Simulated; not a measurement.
## Mending a single-point calculation on Mg₃Ti

System: Mg₃Ti (I4/mmm, 4 atoms in the cell).
Method of run A: DFT PBE+D4, scalar-relativistic, plane waves, PAW, spin-polarised.

The structure derives from a Materials Project entry. The run did not end well. Text and figures count atoms from 1; the logs count them from 0 in places.

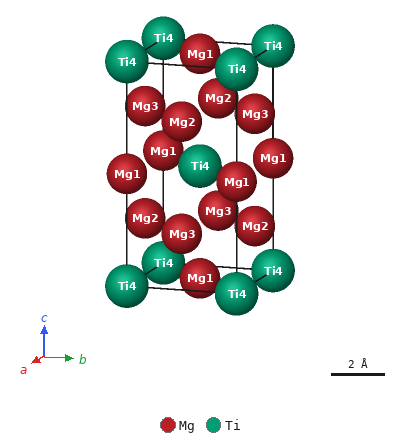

The structure (spheres-only view of the cell 2 times as large as that of the calculation, set on its symmetry axes, seen slightly off an axis; atoms are numbered from 1 in the order of the input).

### Input, run A
```yaml
crystal:
  lattice:
    - [-2.20097, 2.20097, 4.377573]
    - [2.20097, -2.20097, 4.377573]
    - [2.20097, 2.20097, -4.377573]
  atoms:
    - { symbol: Mg, position: [0.5, 0.5, 0.0] }
    - { symbol: Mg, position: [0.25, 0.75, 0.5] }
    - { symbol: Mg, position: [0.75, 0.25, 0.5] }
    - { symbol: Ti, position: [0.0, 0.0, 0.0], spin: 1.56 }
basis:
  ecutwfc: 420
kpoints:
  mp_grid: { kspacing: 0.55 }
hamiltonian:
  xc: pbe
  dispersion: d4
scf:
  occupations: { method: cold, width: 0.0098 }
  lower_state_search: "off"
  max_iter: 2
  convergence: { accept_max_iter: true }
output:
  forces: true
  stress: true
  eigenvalues: true
  populations: true
magnetization:
  spin_polarized: true
```

Command:
```bash
dft run input.yaml --threads 1 --pin off --max-ram 1331MiB --backend cpu --events-out ev --progress --plain --runs-dir out
```

Hardware: 1 thread of an x86-64 CPU, shared host.

### Output, shortened to warnings, some set-up lines, iterations and results (run A)
```
Warning: output.stress: scf.convergence.accept_max_iter lets an SCF close with its threshold on dr2 unmet. What such a close leaves in the stress no threshold then bounds, and a free energy that looks settled does not show it. To mend it, remove scf.convergence.accept_max_iter
Basis set: ecut = 420 eV, 1671 PW (Γ), exchange–correlation on 72×72×72 points (8 copies of the dense FFT grid, shifted against one another)
Symmetry: 16 space group operations
k-points: 13 of 64
Initial density: superposition of atomic densities (chi_scale 0.1, normalization cell)
[...]
SCF iter   1: F=—  HF=-8270.672234 eV  |F-HF|=—  |Δ(HF+E_count)|=         —  Δρ=1.88e-2 (↑1.39e-2 ↓1.88e-2)  dr2=1.24e0  dr2_m=9.89e-2  M=1.747 μB ∫|m|=1.801 μB  β_m=1.00  …
SCF iter   2: F=-8269.395079 eV  HF=-8270.794110 eV  |F-HF|=1.40e0  |Δ(HF+E_count)|=   1.22e-1  S|Δr|=    0.00e0  Δρ=3.00e-2 (↑3.00e-2 ↓6.46e-3)  dr2=1.63e0  dr2_m=1.24e-1  …
SCF 1 stopped at its iteration budget after 2 iterations (unconverged): F = -8269.395079 eV  dr2 = 1.63e0
SCF stopped at the declared iteration budget after 2 iterations (unconverged)
Magnetization: 1.6250 μB (21.8125 up, 20.1875 down)
Absolute magnetization: 1.6508 μB (∫|ρ↑−ρ↓|, with the PAW one-centre terms)
Spin contamination: 0.0334 ħ² per cell (⟨S²⟩ above its minimum at these occupations)
Per-site moments (μB) at R_I (Å): [(0.03591558821543795, 1.2804158994561208), (0.058741128700179626, 1.2804158994561208), (0.058741128700179425, 1.2804158994561208), (1.0663246048766384, 1.2804158994561208)]
Free energy (F): -8269.395079 eV
Harris-Foulkes:  -8270.794110 eV  (|F-HF|=1.40e0)
Internal energy: -8269.395090 eV  (E = F + TS)
E sigma→0 (E₀):  -8269.395083 eV
Entropy (-TS):   0.000011 eV (0.003 meV/atom)
Fermi energy:    7.520077 eV
--- Per-component energies (eV) ---
  E_band       = -1227.859912
  E_kinetic    = 486.312945
  E_local      = -5665.984423  (includes V_loc(G=0)·N_el)
  E_nonlocal   = 289.094794
  E_hartree    = 2046.109034
  E_xc         = -182.310553
  E_vxc        = -231.357910  (∫ρ·V_xc dr)
  E_paw        = -1917.746205  (= ΣΔE_a)
  E_vpaw       = -252.347897  (= ΣTr[D̂ρ^β])
  E_aug_tail   = 0.000106  (compensation charges beyond the density's cutoff)
  E_ewald      = -3324.473351
  E_disp       = -0.397436  (pairwise vdW)
  E_smearing   = 0.000011  (= −TS)
  E_closure    = -0.000000  (closes the sum)
  Σ components = -8269.395079   (vs F -8269.395079, Δ=0.00e0)
--- Forces (eV/Å), atoms counted from 1 ---
  atom   1  Mg    -0.00000000     0.00000000    -0.00000000
  atom   2  Mg     0.00000000     0.00000000     0.00000000
  atom   3  Mg    -0.00000000     0.00000000     0.00000000
  atom   4  Ti     0.00000000    -0.00000000    -0.00000000
  max |Σ_I F_I| component: 8.67e-18 eV/Å
--- Stress (GPa, compression-positive) ---
       -0.318936       0.000000       0.000000
        0.000000      -0.318936       0.000000
       -0.000000      -0.000000       1.279607
  P = ⅓ Tr σ = 0.2139 GPa (2.139 kbar)
--- Löwdin populations: 4 sites ---
  site symbol       q [e]    m [muB]
     0     Mg      9.3214    -0.0273
     1     Mg      9.3625    -0.0292
     2     Mg      9.3625    -0.0292
     3     Ti     12.0905     1.4604
  spilling = 0.044360 (of n_electrons = 42.000000)
settings of this run that can trade accuracy for cost: scf.convergence.accept_max_iter: true. Do not mix this run's numbers with those of runs without the same settings; the input reference describes each key
```

**What should be changed in this input?**

The run did not converge. Its last values are not results.

A run of the same system that converges differs from this input as follows (lines with − go, lines with + come):
```diff
-  max_iter: 2
-  convergence: { accept_max_iter: true }
+  max_iter: 93
```

### Output, shortened to warnings, some set-up lines, iterations and results (run B)
```
Basis set: ecut = 420 eV, 1671 PW (Γ), exchange–correlation on 72×72×72 points (8 copies of the dense FFT grid, shifted against one another)
Symmetry: 16 space group operations
k-points: 13 of 64
Initial density: superposition of atomic densities (chi_scale 0.1, normalization cell)
[...]
SCF iter   1: F=—  HF=-8270.673018 eV  |F-HF|=—  |Δ(HF+E_count)|=         —  Δρ=1.88e-2 (↑1.39e-2 ↓1.88e-2)  dr2=1.24e0  dr2_m=9.88e-2  M=1.747 μB ∫|m|=1.801 μB  β_m=1.00  …
SCF iter   2: F=—  HF=-8270.794683 eV  |F-HF|=—  |Δ(HF+E_count)|=   1.22e-1  S|Δr|=    0.00e0  Δρ=3.00e-2 (↑3.00e-2 ↓6.43e-3)  dr2=1.62e0  dr2_m=1.24e-1  M=1.625 μB …
SCF iter   3: F=—  HF=-8270.616419 eV  |F-HF|=—  |Δ(HF+E_count)|=   1.78e-1  S|Δr|=    0.00e0  Δρ=5.36e-3 (↑5.36e-3 ↓3.89e-3)  dr2=1.11e-1  dr2_m=2.00e-3  M=1.750 μB …
SCF iter   4: F=—  HF=-8270.597337 eV  |F-HF|=—  |Δ(HF+E_count)|=   1.91e-2  S|Δr|=    0.00e0  Δρ=1.68e-3 (↑1.65e-3 ↓1.68e-3)  dr2=7.04e-3  dr2_m=1.03e-4  M=1.750 μB …
SCF iter   5: F=—  HF=-8270.597903 eV  |F-HF|=—  |Δ(HF+E_count)|=   5.67e-4  S|Δr|=    0.00e0  Δρ=2.08e-3 (↑2.08e-3 ↓5.73e-4)  dr2=7.75e-3  dr2_m=5.56e-4  M=1.750 μB …
SCF iter   6: F=—  HF=-8270.598716 eV  |F-HF|=—  |Δ(HF+E_count)|=   8.12e-4  S|Δr|=    0.00e0  Δρ=1.37e-3 (↑1.37e-3 ↓9.80e-4)  dr2=8.41e-3  dr2_m=3.98e-5  M=1.750 μB …
SCF iter   7: F=—  HF=-8270.598192 eV  |F-HF|=—  |Δ(HF+E_count)|=   5.24e-4  S|Δr|=    0.00e0  Δρ=1.31e-3 (↑1.31e-3 ↓2.64e-4)  dr2=2.70e-3  dr2_m=2.85e-4  M=1.750 μB …
SCF iter   8: F=—  HF=-8270.598338 eV  |F-HF|=—  |Δ(HF+E_count)|=   1.46e-4  S|Δr|=    0.00e0  Δρ=6.32e-4 (↑6.32e-4 ↓1.57e-4)  dr2=3.88e-4  dr2_m=1.00e-4  M=1.750 μB …
SCF iter   9: F=—  HF=-8270.598484 eV  |F-HF|=—  |Δ(HF+E_count)|=   1.46e-4  S|Δr|=    0.00e0  Δρ=2.25e-4 (↑2.25e-4 ↓9.30e-5)  dr2=2.42e-5  dr2_m=1.94e-5  M=1.750 μB …
SCF iter  10: F=—  HF=-8270.598498 eV  |F-HF|=—  |Δ(HF+E_count)|=   1.43e-5  S|Δr|=    0.00e0  Δρ=4.11e-5 (↑4.11e-5 ↓1.12e-5)  dr2=2.03e-6  dr2_m=4.84e-7  M=1.750 μB …
SCF iter  11: F=-8270.598498 eV  HF=-8270.598498 eV  |F-HF|=1.60e-8  |Δ(HF+E_count)|=   9.41e-8  S|Δr|=    0.00e0  Δρ=5.06e-6 (↑5.06e-6 ↓2.93e-6)  dr2=1.45e-8  dr2_m=1.12e-8  …
SCF iter  12: F=-8270.598498 eV  HF=-8270.598498 eV  |F-HF|=1.82e-9  |Δ(HF+E_count)|=   3.21e-8  S|Δr|=    0.00e0  Δρ=2.07e-6 (↑2.07e-6 ↓1.28e-6)  dr2=3.20e-9  dr2_m=1.81e-9  …
SCF 1 converged in 12 iterations: F = -8270.598498 eV  dr2 = 3.20e-9
this state was not tested for a lower state beside it, because cold or Methfessel-Paxton smearing, or corrected tetrahedra, fill the levels in a way that the test cannot read (fill_not_monotonic; see scf.lower_state_search)
SCF converged after 12 iterations
Magnetization: 1.7500 μB (21.8750 up, 20.1250 down)
Absolute magnetization: 1.8346 μB (∫|ρ↑−ρ↓|, with the PAW one-centre terms)
Spin contamination: 0.0417 ħ² per cell (⟨S²⟩ above its minimum at these occupations)
Per-site moments (μB) at R_I (Å): [(0.019505084943708163, 1.2804158994561208), (0.032421847855880544, 1.2804158994561208), (0.03242184785588046, 1.2804158994561208), (1.3235715292477799, 1.2804158994561208)]
Free energy (F): -8270.598498 eV
Harris-Foulkes:  -8270.598498 eV  (|F-HF|=1.82e-9)
Internal energy: -8270.598289 eV  (E = F + TS)
E sigma→0 (E₀):  -8270.598429 eV
Entropy (-TS):   -0.000209 eV (-0.052 meV/atom)
Fermi energy:    7.164706 eV
--- Per-component energies (eV) ---
  E_band       = -1243.956265
  E_kinetic    = 495.974613
  E_local      = -5712.816323  (includes V_loc(G=0)·N_el)
  E_nonlocal   = 297.908275
  E_hartree    = 2080.626218
  E_xc         = -182.107283
  E_vxc        = -231.053966  (∫ρ·V_xc dr)
  E_paw        = -1925.313113  (= ΣΔE_a)
  E_vpaw       = -255.223654  (= ΣTr[D̂ρ^β])
  E_aug_tail   = 0.000112  (compensation charges beyond the density's cutoff)
  E_ewald      = -3324.473351
  E_disp       = -0.397436  (pairwise vdW)
  E_smearing   = -0.000209  (= −TS)
  E_closure    = -0.000000  (closes the sum)
  Σ components = -8270.598498   (vs F -8270.598498, Δ=0.00e0)
--- Forces (eV/Å), atoms counted from 1 ---
  atom   1  Mg    -0.00000000    -0.00000000    -0.00000000
  atom   2  Mg     0.00000000    -0.00000000     0.00000000
  atom   3  Mg     0.00000000     0.00000000     0.00000000
  atom   4  Ti    -0.00000000     0.00000000     0.00000000
  max |Σ_I F_I| component: 3.47e-18 eV/Å
--- Stress (GPa, compression-positive) ---
       -0.796058       0.000000       0.000000
        0.000000      -0.796058       0.000000
        0.000000       0.000000      -0.172028
  P = ⅓ Tr σ = -0.5880 GPa (-5.880 kbar)
--- Löwdin populations: 4 sites ---
  site symbol       q [e]    m [muB]
     0     Mg      9.2772    -0.0369
     1     Mg      9.3188    -0.0382
     2     Mg      9.3188    -0.0382
     3     Ti     12.5599     1.7591
  spilling = 0.036320 (of n_electrons = 42.000000)
```

### The two runs side by side

| quantity | run A | run B |
| --- | --- | --- |
| outcome | not converged | converged |
| free energy per atom (eV) | – | −2067.6496 |
| gap on the mesh (eV) | – | 0.00 |
| net moment of the cell (μB) | – | 1.75 |
| absolute moment of the cell (μB) | – | 1.83 |
| pressure (GPa) | – | −0.59 |
| volume per atom (Å³) | – | 21.21 |
| largest force (eV/Å) | – | 0.000 |
| SCF iterations | – | 12 |
| irreducible k-points | – | 13 |
| plane waves at Γ | – | 1671 |
| wall time (shared host) | 9 s | 11 s |

Notes on run B: The program warns: the state was not tested for a lower one.
